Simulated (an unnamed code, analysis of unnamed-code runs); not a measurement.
# A defect in a sheet: V_Ca-H in monolayer CaHCl, part 3 of 3

Question: what does V_Ca-H cost in monolayer CaHCl, which spin state does it take, and where do its states lie against the vacuum level? Model: a cell of 96 host atoms with 1 Ca taken out and 1 H put in, with vacuum above and below.

unnamed code; plane-wave PAW DFT, LDA; supercells relaxed in a periodic cell with vacuum, the primitive cell and the final single points with the Coulomb interaction cut along the normal.

So far. Step 4 (Band edges against the vacuum level): The band edges were searched for over the zone, on the density of this mesh. The valence top lies 6.51 eV and the conduction bottom 2.91 eV below the vacuum level: a gap of 3.61 eV. Step 5 (Relaxing the neutral defect): With the common shift of the atoms taken out, the largest displacement is 0.99 Å, and the sheet with its defect is 0.14 Å thicker than the perfect one.

**6. Energies and states on the vacuum scale**

Level of this step: plane-wave PAW DFT, LDA, Coulomb cut-off along the normal; single point of a defect in a monolayer on the structure relaxed with LDA (unnamed code).

Single points with the cut-off give energies without the images along the normal, and levels against the vacuum; the images in the plane remain.

The cell differs from the one that the last finished run ended in (c 19.000 → 37.000 Å).

The input, q0_M1.point.lda/input.yaml:

```yaml
crystal:
  lattice:
    - [14.38578655, 0.0, 0.0]
    - [0.0, 14.38578655, 0.0]
    - [0.0, 0.0, 37.0]
  atoms:
    - { symbol: Ca, position: [-0.00085777, -0.0002981, 0.53601699] }
    - { symbol: Ca, position: [0.12348134, 0.12404044, 0.46478161] }
[... 36 atom lines left out ...]
    - { symbol: H, position: [0.42040984, 0.46599347, 0.50228374] }
[... 18 atom lines left out ...]
    - { symbol: H, position: [0.46497014, 0.42211595, 0.5023839] }
    - { symbol: Cl, position: [0.62575226, 0.37253517, 0.56565333] }
[... 2 atom lines left out ...]
    - { symbol: H, position: [0.61206397, 0.50870394, 0.49809708] }
    - { symbol: H, position: [0.50793787, 0.60774507, 0.49955415] }
[... 32 atom lines left out ...]
    - { symbol: H, position: [0.55054684, 0.55833741, 0.50223695] }
  periodic: [true, true, false]
basis:
  ecutwfc: 420
  xc_grid: 2
hamiltonian:
  xc: lda
kpoints:
  mp_grid: { grid: [1, 1, 1] }
magnetization:
  spin_polarized: true
  initial_magnetization: 1
  spin_locking: { lock_magnetization: hard }
scf:
  occupations: { method: fixed }
  max_iter: 60
output:
  forces: true
  eigenvalues: true
  eigenstates: { localisation: true }
  populations: true
  band_densities: [{ bands: [v1, v1] }, { bands: [c1, c1] }]
  dos: { e_range: [-4, 4], de: 0.05, method: smearing }
  write_density: true
  write_potential: true
  volumetric_format: npy
checkpoint:
  write: "../q0_M1.point.lda.run"
  compress: false
  write_wavefunctions: false
  write_every: 100000
```

The run is started by

```bash
$ dft run input.yaml --threads 4 --pin off --max-ram 10362MiB --backend cpu --events-out ev --progress --plain --runs-dir out
```

Numbers of over 12 decimals in the logs are rounded to 6 here.

Output:

```text
[...]
Crystal: 96 atoms, lattice volume = 7657.182 Å³
Basis set: ecut = 420 eV, 149323 PW (Γ), exchange–correlation on 200×200×500 points (8 copies of the dense FFT grid, shifted against one another)
Bands: 380, of which v1, the nominal top of the filled ones, is band 284 counted from 1 (283 counted from 0)
Symmetry: 1 space group operations
[...]
k-points: 1
[...]
Starting moments: Σ|m| = 1 μB on 96 of 96 sites
[...]
SCF iter   1: F=—  HF=-89042.269792 eV  |F-HF|=—  |Δ(HF+E_count)|=         —  Δρ=1.05e-2 (↑1.02e-2 ↓1.05e-2)  dr2=6.51e1  dr2_m=5.68e-2  M=1.000 μB ∫|m|=1.081 μB  β_m=0.30  ethr=3.10e-3  ⟨swp⟩=12.0  Hψ=4644  notcnv=0  defer=186
[...]
SCF iter  14: F=-89021.113737 eV  HF=-89021.113737 eV  |F-HF|=4.95e-10  |Δ(HF+E_count)|=  5.82e-11  Δρ=1.46e-8 (↑1.46e-8 ↓1.20e-8)  dr2=1.64e-11  dr2_m=8.51e-12  M=1.000 μB ∫|m|=1.041 μB  ethr=1.00e-12  ⟨swp⟩=6.0  Hψ=3806  notcnv=0
SCF 1 converged in 14 iterations: F = -89021.113737 eV  dr2 = 1.64e-11
[...]
SCF converged after 14 iterations
Stability checked in part: among states of this total moment the steps that led to this state did not find it unstable. No probe was made; neither looks for a lower state of another moment (fixed_total_moment; see scf.lower_state_search)
Magnetization: 1.0000 μB (284.0000 up, 283.0000 down)
Absolute magnetization: 1.0430 μB (∫|ρ↑−ρ↓|, with the PAW one-centre terms)
[...]
Per-site moments (μB) at R_I (Å): [(-3.5284629597387e-6, 0.921384), (5.742161526705599e-5, 0.917979), (3.528539698637489e-5, 0.918153), [... 93 left out ...]
Free energy (F): -89021.113737 eV
[...]
Internal energy: -89021.113737 eV  (E = F + TS)
E sigma→0 (E₀):  -89021.113737 eV
Fermi energy:    -4.337599 (↑ -4.337599, ↓ -6.589307) eV
[...]
--- Forces (eV/Å), atoms counted from 1 ---
  atom   1  Ca     0.00005311    -0.00009547     0.01010043
  atom   2  Ca     0.00016389    -0.00299467     0.00947591
  [... 32 atoms left out ...]
  atom  35  Cl     0.00237385     0.00042394    -0.00683240
  [... 3 atoms left out ...]
  atom  39  H      0.00185591    -0.00134853    -0.00256762
  [... 1 atom left out ...]
  atom  41  Cl    -0.00133267     0.00002909    -0.00841094
  [... 14 atoms left out ...]
  atom  56  Ca     0.00160935    -0.00361383     0.00018625
  [... 1 atom left out ...]
  atom  58  H     -0.00339711    -0.00013293    -0.00168176
  atom  59  Cl     0.00238651     0.00222593    -0.00831014
  [... 2 atoms left out ...]
  atom  62  H     -0.00451044    -0.00004937    -0.00345784
  atom  63  H     -0.00736111     0.00822253    -0.00495086
  atom  64  Cl    -0.00060102    -0.00279363    -0.01337052
  [... 31 atoms left out ...]
  atom  96  H      0.00533479    -0.00404114     0.00153513
  max |Σ_I F_I| component: 8.18e-7 eV/Å
--- Band table (eV) ---
[...]
° read free of the cell's end (the report's vacuum.weakly_bound_levels)
  °? not known for the slab's own: over its row's bound_up_to_ev there, or no deeper under its free states than its continued_xc_part_ev in size
--- Löwdin populations: 96 sites ---
  site symbol       q [e]    m [muB]
     0     Ca      8.3779    -0.0000
     1     Ca      8.3803    -0.0000
  [... 32 atoms left out ...]
    34     Cl      7.6812     0.0001
  [... 3 atoms left out ...]
    38      H      1.1843     0.2077
  [... 1 atom left out ...]
    40     Cl      7.6766     0.0032
  [... 14 atoms left out ...]
    55     Ca      8.3876     0.0256
  [... 1 atom left out ...]
    57      H      1.1808     0.2105
    58     Cl      7.6763     0.0030
  [... 2 atoms left out ...]
    61      H      1.4355     0.0030
    62      H      1.2961     0.0011
    63     Cl      7.6786    -0.0000
  [... 31 atoms left out ...]
    95      H      0.9284    -0.0003
  spilling = 0.016275 (of n_electrons = 567.000000)
--- Band densities, each state counted as filled ---
  window                                       electrons  max residual (eV)  cut levels
  bands: [v1, v1]                    1.000000 + 1.000000             2.5e-4           0
  bands: [c1, c1]                    1.000000 + 1.000000             2.1e-4           0
```

Elapsed: 7.1 min, on 4 threads of Arm Neoverse V1, shared host; peak memory 8.4 GiB.

With the cut-off the largest force on the relaxed structure is 0.020 eV/Å, so the structure stays at rest.

From eigenstates.tsv, first k-point; energies on the run's zero. The participation number counts the atoms that a state is spread over, of 96; bands count from 0.

```tsv
spin	band	energy (eV)	occupation	participation	largest share on	share
down	277	-7.009	1.00	31.9	H15	0.06
down	278	-6.876	1.00	21.8	H74	0.13
down	279	-6.845	1.00	25.4	H80	0.09
down	280	-6.784	1.00	24.9	H15	0.09
down	281	-6.748	1.00	27.5	H87	0.09
down	282	-6.589	1.00	45.0	H87	0.05
down	283	-3.772	0.00	9.0	H39	0.20
down	284	-2.878	0.00	70.9	Ca1	0.02
down	285	-2.526	0.00	18.2	Ca38	0.11
down	286	-2.266	0.00	34.0	Ca38	0.09
down	287	-2.233	0.00	33.8	Ca56	0.08
up	278	-6.885	1.00	22.0	H74	0.13
up	279	-6.848	1.00	25.2	H80	0.09
up	280	-6.787	1.00	24.9	H15	0.09
up	281	-6.755	1.00	27.6	H87	0.09
up	282	-6.595	1.00	44.2	H87	0.05
up	283	-4.338	1.00	8.0	H39	0.22
up	284	-2.894	0.00	71.6	Ca1	0.02
up	285	-2.546	0.00	18.1	Ca38	0.11
up	286	-2.337	0.00	31.0	Ca38	0.10
up	287	-2.263	0.00	31.8	Ca56	0.08
up	288	-2.201	0.00	44.4	Ca14	0.06
```

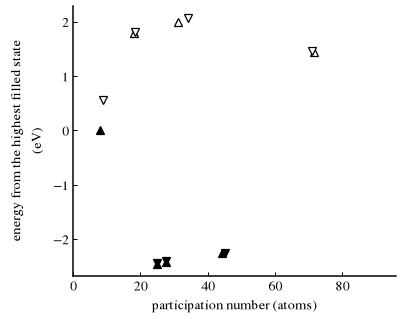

States next to the filling edge at the first k-point: energy against spread. Filled marks are occupied, open marks empty; triangles up and down are the spins.

Under LDA at the zone centre alone, the highest filled state is spin up, spread over 8 of 96 atoms, and the lowest empty one, 0.57 eV above it, is spin down, spread over 9 of 96 atoms.

Löwdin populations of the atoms near the centre, and their excess over far atoms of the same element, which can also hold differences between inequivalent host sites (the log counts sites from 0):

```tsv
atom	distance from the centre (Å)	electrons	excess
H96	1.44	0.928	-0.733
H58	1.53	1.181	-0.481
H39	1.55	1.184	-0.477
H63	1.86	1.296	-0.365
H62	1.94	1.435	-0.226
Cl59	2.94	7.676	0.003
Cl41	2.95	7.677	0.004
Cl64	3.07	7.679	0.006
```

The largest moments in the atoms' spheres: Ca32 0.06, Ca38 0.03, Ca56 0.03, H58 0.02, H39 0.02, Ca37 0.02 μB.

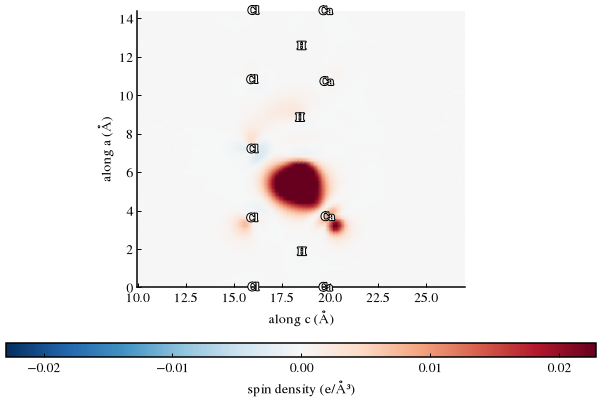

Spin density in the ca plane at fractional y = 0.500, through the centre, with atoms of Ca and H and Cl within 0.45 Å of it. The far vacuum is left out of the map.

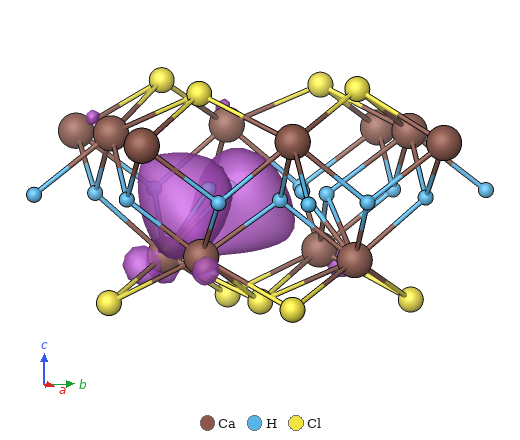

Surface of spin density = 0.02 e/Å³, which holds about 50 % of the integral of its size. Atoms within 5.5 Å of the centre are drawn.

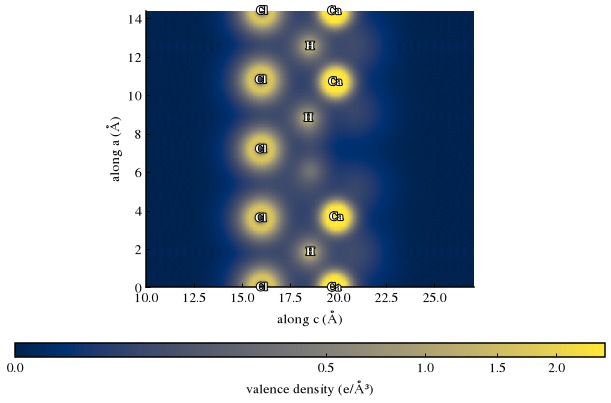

Valence density in the ca plane at fractional y = 0.500, through the centre, with atoms of Ca and H and Cl within 0.45 Å of it. It is the smooth field of the valence electrons, not physical close to the nuclei. The colour scale is stretched toward low values. The far vacuum is left out of the map.

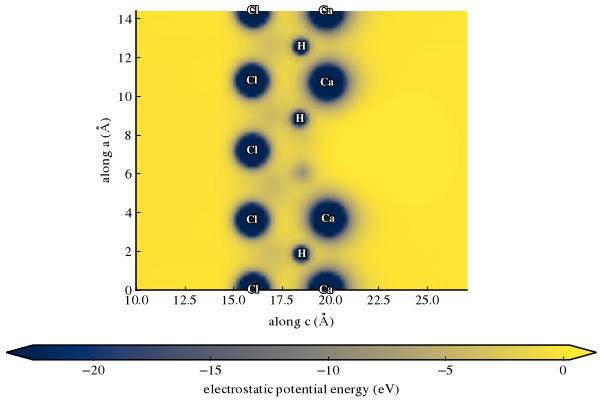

Electrostatic potential energy in the ca plane at fractional y = 0.500, through the centre, with atoms of Ca and H and Cl within 0.45 Å of it. With pseudopotentials it is smooth inside the atoms' cores, unlike the true potential. The far vacuum is left out of the map.

Formation energy from total energies, with Ca (fcc) and H (H2 molecule) as references:

```tsv
total moment (μB)	formation energy (eV)
1	5.04
```

Levels in the gap that spread over about a quarter of the atoms at most (wider ones, and those within about 0.1 eV of an edge, are left out):

```tsv
spin	occupation	above the perfect sheet's valence top (eV)	atoms it spreads over
down	0.00	2.74	9.0
up	1.00	2.18	8.0
```

**7. Outcome**

| Property | Result |
| --- | --- |
| valence top of the perfect sheet below vacuum | 6.51 eV |
| gap of the perfect sheet (LDA) | 3.61 eV |
| largest displacement, common shift taken out | 0.99 Å |
| atoms nearest to the centre | H 1.44, H 1.53, H 1.55, H 1.86, H 1.94, Cl 2.94, Cl 2.95 Å |
| formation energy, elements as references (LDA) | 5.04 eV |
| moment of the lowest state among those obtained | 1 μB |
| levels over 0.1 eV inside the gap, on about a quarter of the atoms or fewer | 2 |

What this shows: Under LDA the neutral defect costs 5.04 eV against the perfect sheet and the elements' reference phases, with the moment held at 1 μB, the only one obtained. 2 localised Kohn–Sham levels lie inside the gap, counting those on about a quarter of the atoms or fewer and clear of the band edges; the highest filled one is 2.18 eV above the valence top; the lowest empty one is 0.87 eV below the conduction bottom. What this leaves open: the images lie 14.4 Å apart in the plane; semilocal functionals make the gap too small and spread bound carriers; Kohn–Sham levels are not transition levels, and excitons, strong in sheets, are left out; a free-standing sheet, no substrate.

[Logs are printed without paths, hosts, clocks, repeated set-up lines and the standing remarks that a program may print on its own settings, such as how far it seeks lower states.]

[Hosts, paths, dates, database ids (printed as entryN), source tags and the programs' standing remarks are cut or masked in the printed files.]

[Maps of the electrostatic potential energy from the unnamed code leave out the sawtooth potential of an applied field or a dipole correction, so their vacuum need not be flat.]
